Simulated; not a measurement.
**SnO2 (P4_2/mnm): the host for defect calculations**

Aim: the runs on the perfect crystal SnO2 (P4_2/mnm) that a defect calculation needs first.

Program: an electronic-structure code. Level of theory: plane-wave PAW DFT, r2SCAN; single point of the host's primitive cell on a dense mesh; PAW set soft_1, in the first sound run; inputs show where later runs differ. Results are calculated unless marked as measured.

## 1. The starting structure

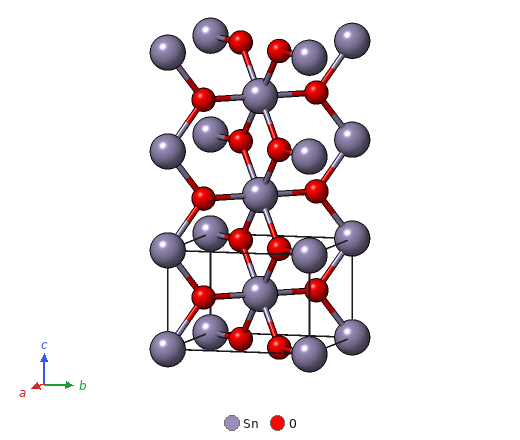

The starting structure, seen slightly off an axis (tin purple, oxygen red). 1×1×3 cells are drawn. Some periodic images of atoms are drawn too.

## 2. Primitive cell on a dense mesh

A dense mesh gives the host's converged energy, against which the supercell's sampling is tested.

dense/input.yaml reads:

```yaml
crystal:
  lattice:
    - [4.7577515366, 0.0, 0.0]
    - [0.0, 4.7577515366, 0.0]
    - [0.0, 0.0, 3.2006814648]
  atoms:
    - { symbol: Sn, position: [0.5, 0.5, 0.5] }
    - { symbol: Sn, position: [0.0, 0.0, 0.0] }
    - { symbol: O, position: [0.1940572332, 0.8059427668, 0.5] }
    - { symbol: O, position: [0.8059427668, 0.1940572332, 0.5] }
    - { symbol: O, position: [0.3059427668, 0.3059427668, 0.0] }
    - { symbol: O, position: [0.6940572332, 0.6940572332, 0.0] }
basis:
  ecutwfc: 500
  xc_grid: 2
hamiltonian:
  xc: r2scan
  pseudopotentials: { kind: paw, paw: { folder: soft_1 } }
kpoints:
  mp_grid: { grid: [6, 6, 9] }
scf:
  occupations: { method: fermi_dirac, width: 0.01 }
  max_iter: 80
```

The run is started by

```
dft run input.yaml --threads 4 --pin off --max-ram 15073MiB --backend cpu --events-out ev --progress --plain --runs-dir out
```

Numbers of over 12 decimals in the logs are rounded to 6 here.

The log of the run:

```text
Engine: dft, aarch64-unknown-linux-gnu
Pseudopotentials: kind: paw
Pseudopotential: Sn, paw, valence charge 14, recommended cutoff 500 eV (meta_gga), soft_1/Sn.paw
Pseudopotential: O, paw, valence charge 6, recommended cutoff 500 eV (meta_gga), soft_1/O.paw
Functional definition: r2SCAN
  parameter k0 = 0.174
  parameter k1 = 0.065
  parameter a1 = 4.9479
  exchange = r2scan_x(k0 = k0, k1 = k1, a1 = a1)
  correlation = r2scan_c
Crystal: 6 atoms, lattice volume = 72.451 Å³
Basis set: ecut = 500 eV, 1867 PW (Γ), exchange–correlation on 72×72×48 points (8 copies of the dense FFT grid, shifted against one another)
Bands: 32, of which v1, the nominal top of the filled ones, is band 26 counted from 1 (25 counted from 0)
Symmetry: 16 space group operations
Space group: P42/mnm (ITA 136), of the structure as read, at distance tolerance 4.2e-5 Å
k-points: 50 of 324
Non-local potential: Sn, projectors of the file, l = 0: 2, l = 1: 2, l = 2: 2, l = 3: 1
Non-local potential: O, projectors of the file, l = 0: 2, l = 1: 2, l = 2: 1
PAW form: soft (Blöchl's): semilocal exchange-correlation on the pseudo side does not see the compensation charge
PAW frozen core: Sn, regenerated for the run's functional (the file was generated under x = pbe(κ = 0.804, μ = 0.219515), c = pbe(β = 0.066725))
PAW frozen core: O, regenerated for the run's functional (the file was generated under x = pbe(κ = 0.804, μ = 0.219515), c = pbe(β = 0.066725))
PAW one-centre angular grid: Sn, 590 points (default); XC on 160 Gauss nodes
PAW one-centre angular grid: O, 302 points (default); XC on 160 Gauss nodes
Initial density: superposition of atomic densities (chi_scale 0.1, normalization cell, long waves kept (reshape's long-wave potential 0.00 eV rms))
Initial wavefunctions: pseudopotential atomic-orbital guess
Functional: x = r2scan, c = r2scan; τ floored in thin density (d = 2e-4 eV/Å³)
SCF iter   1: F=—  HF=-14352.796246 eV  |F-HF|=—  |Δ(HF+E_count)|=         —  Δρ=8.33e-2  dr2=4.00e0  dr2_τ=5.13e-1  ethr=3.10e-3  ⟨swp⟩=6.1  Hψ=7373  notcnv=0
preconditioner: auto → Resta (q_TF=auto, 2.582 Å⁻¹)  ε∞=3.2  [insulator: Δε(μ)=2.000 eV  Ē_g=21.125 eV  σ=0.010 eV  W_gap=1.00  n_scr=18 (ndim 8)  ℏωp=31.5 eV  f_vac=0.000  D(μ)=0.00/eV (n_scr^D=0)  ε∞_Penn≈3.2]
SCF iter   2: F=—  HF=-14352.423499 eV  |F-HF|=—  |Δ(HF+E_count)|=   3.73e-1  Δρ=4.08e-2  dr2=6.40e-1  dr2_τ=6.60e-2  ethr=3.10e-3  ⟨swp⟩=2.0  Hψ=3005  notcnv=0  defer=88
SCF iter   3: F=—  HF=-14352.557127 eV  |F-HF|=—  |Δ(HF+E_count)|=   1.34e-1  Δρ=1.35e-2  dr2=1.03e-1  dr2_τ=7.75e-3  ethr=1.23e-3  ⟨swp⟩=3.1  Hψ=2809  notcnv=0  defer=38
automatic band count: iteration 3 solves 31 bands in place of 32: the levels show a gap, and the empty bands left out lie too high to hold charge; the band table lists the bands solved (type scf.n_extra_bands for more)
SCF iter   4: F=—  HF=-14352.566054 eV  |F-HF|=—  |Δ(HF+E_count)|=   8.93e-3  Δρ=2.49e-3  dr2=2.24e-3  dr2_τ=3.72e-4  ethr=1.99e-4  ⟨swp⟩=2.2  Hψ=2334  notcnv=0  defer=38
SCF iter   5: F=—  HF=-14352.567323 eV  |F-HF|=—  |Δ(HF+E_count)|=   1.27e-3  Δρ=6.19e-4  dr2=1.52e-4  dr2_τ=1.66e-5  ethr=4.31e-6  ⟨swp⟩=2.0  Hψ=2290  notcnv=0  defer=38
SCF iter   6: F=—  HF=-14352.567420 eV  |F-HF|=—  |Δ(HF+E_count)|=   9.75e-5  Δρ=1.10e-4  dr2=6.09e-6  dr2_τ=7.07e-7  ethr=2.92e-7  ⟨swp⟩=2.1  Hψ=2420  notcnv=0  defer=38
SCF iter   7: F=—  HF=-14352.567425 eV  |F-HF|=—  |Δ(HF+E_count)|=   5.04e-6  Δρ=9.10e-6  dr2=4.81e-8  dr2_τ=3.28e-9  ethr=1.92e-10  ⟨swp⟩=2.3  Hψ=5294  notcnv=0
SCF iter   8: F=-14352.567425 eV  HF=-14352.567425 eV  |F-HF|=5.09e-10  |Δ(HF+E_count)|=   2.84e-8  Δρ=1.73e-6  dr2=2.04e-9  dr2_τ=1.23e-10  ethr=9.25e-11  ⟨swp⟩=1.0  Hψ=4196  notcnv=0
SCF 1 converged in 8 iterations: F = -14352.567425 eV  dr2 = 2.04e-9
  greatest PAW one-centre occupation: 0.995 electrons in one spin orbital (limit 2), on the Sn atom at site 1 (counted from 0), in its partial waves of l = 2
SCF converged after 8 iterations
Free energy (F): -14352.567425 eV
Harris-Foulkes:  -14352.567425 eV  (|F-HF|=5.09e-10)
Internal energy: -14352.567425 eV  (E = F + TS)
E sigma→0 (E₀):  -14352.567425 eV
Fermi energy:    9.831411 eV
--- Per-component energies (eV) ---
  E_band       = -161.230973
  E_kinetic    = 1021.277798
  E_local      = -3187.884977  (includes V_loc(G=0)·N_el)
  E_nonlocal   = 497.905828
  E_hartree    = 1454.875473
  E_xc         = -512.835876
  E_vxc        = -575.786645  (∫ρ·V_xc dr)
  E_paw        = -9460.289668  (= ΣΔE_a)
  E_vpaw       = -862.593354  (= ΣTr[D̂ρ^β])
  E_aug_tail   = 0.001225  (compensation charges beyond the density's cutoff)
  E_vtau       = 36.098586  (kinetic-family band-sum trace: ∫τ·v_τ [+ j·A + Jᵃ·Aᵃ] dr)
  E_ewald      = -4166.960106
  E_core_change = 1.342878  (= ΣΔE_core)
  E_smearing   = -0.000000  (= −TS)
  E_closure    = -0.000000  (closes the sum)
  Σ components = -14352.567425   (vs F -14352.567425, Δ=0.00e0)
```

It took 2.9 s on 4 threads of Arm Neoverse V2, shared host; peak memory 0.48 GiB; 11 s of CPU time.

## 3. Self-consistent run

This step: plane-wave PAW DFT, r2SCAN; single point of the defect-free supercell, a test of its k-points; PAW set soft_1.

System of this step: SnO2 (P4_2/mnm). The cell holds 54 atoms: 18 Sn and 36 O. Its edges and angles: a = 10.639 Å, b = 6.728 Å, c = 9.602 Å, α = 90.0°, β = 90.0°, γ = 108.4°.

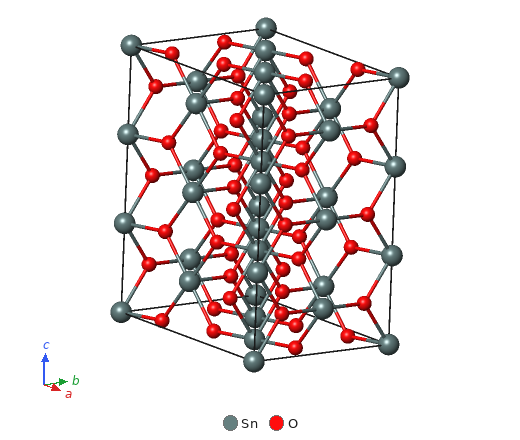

The cell of this step (tin teal, oxygen red). Some periodic images of atoms are drawn too.

pristine.sampling/input.yaml reads:

```yaml
crystal:
  lattice:
    - [9.5155030731, 4.7577515366, 0.0]
    - [-4.7577515366, 4.7577515366, 0.0]
    - [0.0, 0.0, 9.6020443945]
  atoms:
    - { symbol: Sn, position: [0.0, 0.5, 0.1666666667] }
    - { symbol: Sn, position: [0.3333333333, 0.1666666667, 0.1666666667] }
    - { symbol: Sn, position: [0.6666666667, 0.8333333333, 0.1666666667] }
    - { symbol: Sn, position: [0.0, 0.0, 0.0] }
    - { symbol: Sn, position: [0.3333333333, 0.6666666667, 0.0] }
    - { symbol: Sn, position: [0.6666666667, 0.3333333333, 0.0] }
    - { symbol: O, position: [0.0, 0.8059427668, 0.1666666667] }
    - { symbol: O, position: [0.3333333333, 0.4726094335, 0.1666666667] }
    - { symbol: O, position: [0.6666666667, 0.1392761001, 0.1666666667] }
    - { symbol: O, position: [0.0, 0.1940572332, 0.1666666667] }
    - { symbol: O, position: [0.3333333333, 0.8607238999, 0.1666666667] }
    - { symbol: O, position: [0.6666666667, 0.5273905665, 0.1666666667] }
    - { symbol: O, position: [0.2039618445, 0.1019809223, 0.0] }
    - { symbol: O, position: [0.5372951779, 0.7686475889, 0.0] }
    - { symbol: O, position: [0.8706285112, 0.4353142556, 0.0] }
    - { symbol: O, position: [0.1293714888, 0.5646857444, 0.0] }
    - { symbol: O, position: [0.4627048221, 0.2313524111, 0.0] }
    - { symbol: O, position: [0.7960381555, 0.8980190777, 0.0] }
    - { symbol: Sn, position: [0.0, 0.5, 0.5] }
    - { symbol: Sn, position: [0.3333333333, 0.1666666667, 0.5] }
    - { symbol: Sn, position: [0.6666666667, 0.8333333333, 0.5] }
    - { symbol: Sn, position: [0.0, 0.0, 0.3333333333] }
    - { symbol: Sn, position: [0.3333333333, 0.6666666667, 0.3333333333] }
    - { symbol: Sn, position: [0.6666666667, 0.3333333333, 0.3333333333] }
    - { symbol: O, position: [0.0, 0.8059427668, 0.5] }
    - { symbol: O, position: [0.3333333333, 0.4726094335, 0.5] }
    - { symbol: O, position: [0.6666666667, 0.1392761001, 0.5] }
    - { symbol: O, position: [0.0, 0.1940572332, 0.5] }
    - { symbol: O, position: [0.3333333333, 0.8607238999, 0.5] }
    - { symbol: O, position: [0.6666666667, 0.5273905665, 0.5] }
    - { symbol: O, position: [0.2039618445, 0.1019809223, 0.3333333333] }
    - { symbol: O, position: [0.5372951779, 0.7686475889, 0.3333333333] }
    - { symbol: O, position: [0.8706285112, 0.4353142556, 0.3333333333] }
    - { symbol: O, position: [0.1293714888, 0.5646857444, 0.3333333333] }
    - { symbol: O, position: [0.4627048221, 0.2313524111, 0.3333333333] }
    - { symbol: O, position: [0.7960381555, 0.8980190777, 0.3333333333] }
    - { symbol: Sn, position: [0.0, 0.5, 0.8333333333] }
    - { symbol: Sn, position: [0.3333333333, 0.1666666667, 0.8333333333] }
    - { symbol: Sn, position: [0.6666666667, 0.8333333333, 0.8333333333] }
    - { symbol: Sn, position: [0.0, 0.0, 0.6666666667] }
    - { symbol: Sn, position: [0.3333333333, 0.6666666667, 0.6666666667] }
    - { symbol: Sn, position: [0.6666666667, 0.3333333333, 0.6666666667] }
    - { symbol: O, position: [0.0, 0.8059427668, 0.8333333333] }
    - { symbol: O, position: [0.3333333333, 0.4726094335, 0.8333333333] }
    - { symbol: O, position: [0.6666666667, 0.1392761001, 0.8333333333] }
    - { symbol: O, position: [0.0, 0.1940572332, 0.8333333333] }
    - { symbol: O, position: [0.3333333333, 0.8607238999, 0.8333333333] }
    - { symbol: O, position: [0.6666666667, 0.5273905665, 0.8333333333] }
    - { symbol: O, position: [0.2039618445, 0.1019809223, 0.6666666667] }
    - { symbol: O, position: [0.5372951779, 0.7686475889, 0.6666666667] }
    - { symbol: O, position: [0.8706285112, 0.4353142556, 0.6666666667] }
    - { symbol: O, position: [0.1293714888, 0.5646857444, 0.6666666667] }
    - { symbol: O, position: [0.4627048221, 0.2313524111, 0.6666666667] }
    - { symbol: O, position: [0.7960381555, 0.8980190777, 0.6666666667] }
basis:
  ecutwfc: 500
  xc_grid: 2
hamiltonian:
  xc: r2scan
  pseudopotentials: { kind: paw, paw: { folder: soft_1 } }
kpoints:
  mp_grid: { grid: [1, 1, 1], shift: [0.25, 0.25, 0.25] }
scf:
  occupations: { method: fermi_dirac, width: 0.01 }
  max_iter: 80
```

The log of the run:

```text
[...]
Crystal: 54 atoms, lattice volume = 652.061 Å³
Basis set: ecut = 500 eV, 16551 PW (Γ), exchange–correlation on 160×100×144 points (8 copies of the dense FFT grid, shifted against one another)
Bands: 288, of which v1, the nominal top of the filled ones, is band 234 counted from 1 (233 counted from 0)
Symmetry: 18 space group operations
k-points: 1
[...]
SCF iter   1: F=—  HF=-129175.198153 eV  |F-HF|=—  |Δ(HF+E_count)|=         —  Δρ=8.32e-2  dr2=3.60e1  dr2_τ=4.62e0  ethr=3.10e-3  ⟨swp⟩=5.0  Hψ=1020  notcnv=0  defer=35
[...]
SCF iter   8: F=-129173.155866 eV  HF=-129173.155866 eV  |F-HF|=1.04e-7  |Δ(HF+E_count)|=   1.71e-6  Δρ=8.62e-6  dr2=3.00e-7  dr2_τ=3.18e-8  ethr=1.39e-10  ⟨swp⟩=2.0  Hψ=813  notcnv=0
SCF 1 converged in 8 iterations: F = -129173.155866 eV  dr2 = 3.00e-7
[...]
SCF converged after 8 iterations
Free energy (F): -129173.155866 eV
[...]
Internal energy: -129173.155866 eV  (E = F + TS)
E sigma→0 (E₀):  -129173.155866 eV
Fermi energy:    10.455725 eV
[...]
```

The job ended after 6 s (4 threads; peak memory 1.6 GiB).

Numbers from this step:

| Property | Result |
| --- | --- |
| energy over dense mesh | -9.08e-4 eV/atom |

(Part 1 of 3 ends here.)

[Logs are printed without paths, hosts, clocks, repeated set-up lines and the standing remarks that a program may print on its own settings, such as how far it seeks lower states.]

[Hosts, paths, dates, database ids (printed as entryN), source tags and the programs' standing remarks are cut or masked in the printed files.]

[Runs of the host that timed out are not shown.]

[For some hosts the program warned that the k-mesh of the response run may be too coarse for force constants and the static dielectric constant; such warnings are not always shown.]

[The program warned that the k-mesh of a response run behind this text may be too coarse: force constants, and the static dielectric constant and all else formed from them, are not shown converged.]
